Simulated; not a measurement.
# Counting the atoms in a cell of CaSb₂

CaSb₂ in the orthorhombic space group Cmcm, a = 4.530 Å, b = 16.514 Å and c = 4.203 Å. This is the relaxed structure, by LDA.

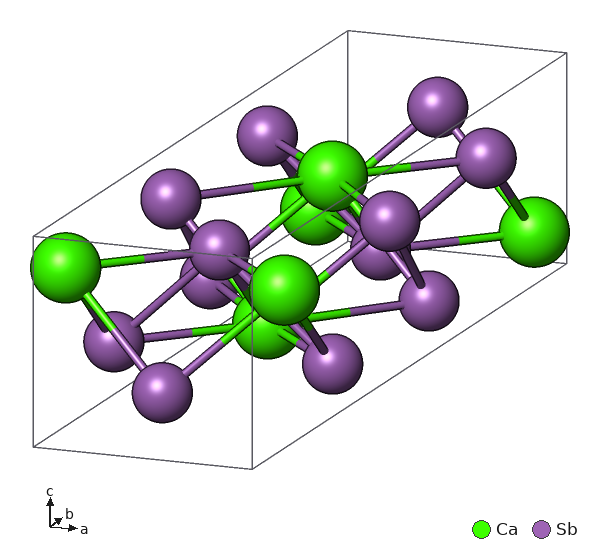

The picture shows more atoms than one cell owns: a corner is shared by eight cells, an edge by four and a face by two. That gives:

| element | place | drawn | share of each | atoms |
| --- | --- | --- | --- | --- |
| Ca | on a face | 4 | 1/2 | 2 |
| Ca | inside | 2 | 1 | 2 |
| Sb | on a face | 8 | 1/2 | 4 |
| Sb | inside | 4 | 1 | 4 |

So the cell holds 4 Ca and 8 Sb, which is four formula units of CaSb₂.

Its volume is 314.40 Å³ and the atoms in it weigh 1134.39 u, so the density is 1134.39 × 1.6605 / 314.40 = 5.99 g/cm³.

Whether CaSb₂ takes this structure at room conditions isn't tested here.

Measured cost: 50 s on 4 threads of AMD EPYC 9R14 (Zen 4), shared host (cell relaxation, LDA, CaSb2, 6 atoms, k-mesh 8×8×4, cutoff 420 eV).
